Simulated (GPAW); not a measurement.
# BN: ε₂ on two meshes of k-points

Qingsongite (BN), space group F4̄3m (No. 216); a = 3.615 Å. Two runs with PBE in GPAW differ in the mesh of k-points alone. The plot shows ε₂, with Lorentzian lines of 0.24 eV full width.

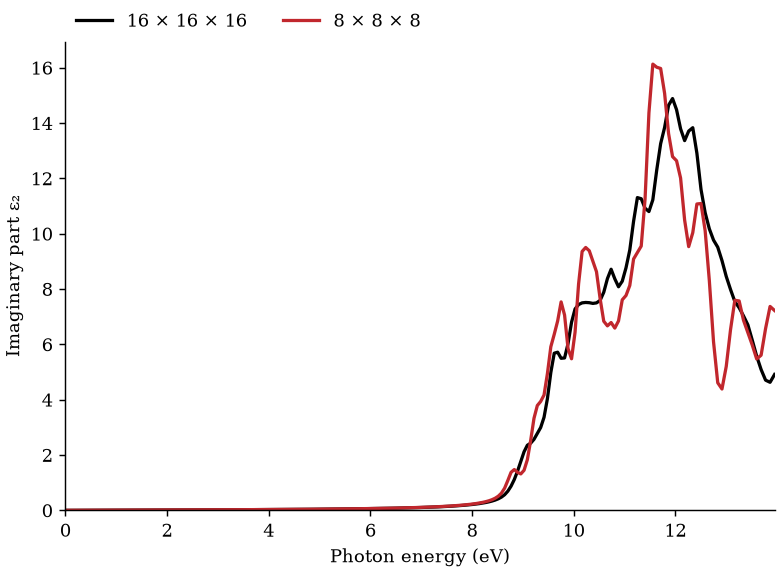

The two curves differ by up to 30 % of the tallest peak. What differs between the meshes belongs to the sampling, not to the crystal: with few points each transition shows as a line of its own. The dielectric constant ε∞ is less sensitive: 4.53 on the coarse mesh and 4.52 on the fine one.

Unless a measurement is named, the values are calculated.

Wall times in the study that this comes from, which may hold more runs than are used here (GPAW, PBE, BN, 2 atoms, cutoff 550 eV), all on 1 thread of Arm Neoverse V1, shared host:

| run | k-mesh | local-field cutoff | wall time |
| --- | --- | --- | --- |
| SCF | 11×11×11 | – | 5 s |
| states at fixed density | 8×8×8 | – | 4.2 s |
| dielectric function | 8×8×8 | 70 eV | 2.1 s |
| states at fixed density | 16×16×16 | – | 16 s |
| dielectric function | 16×16×16 | 70 eV | 3.6 s |

Each time is that of one step. Some steps read the files of earlier runs, which need not all be listed here.
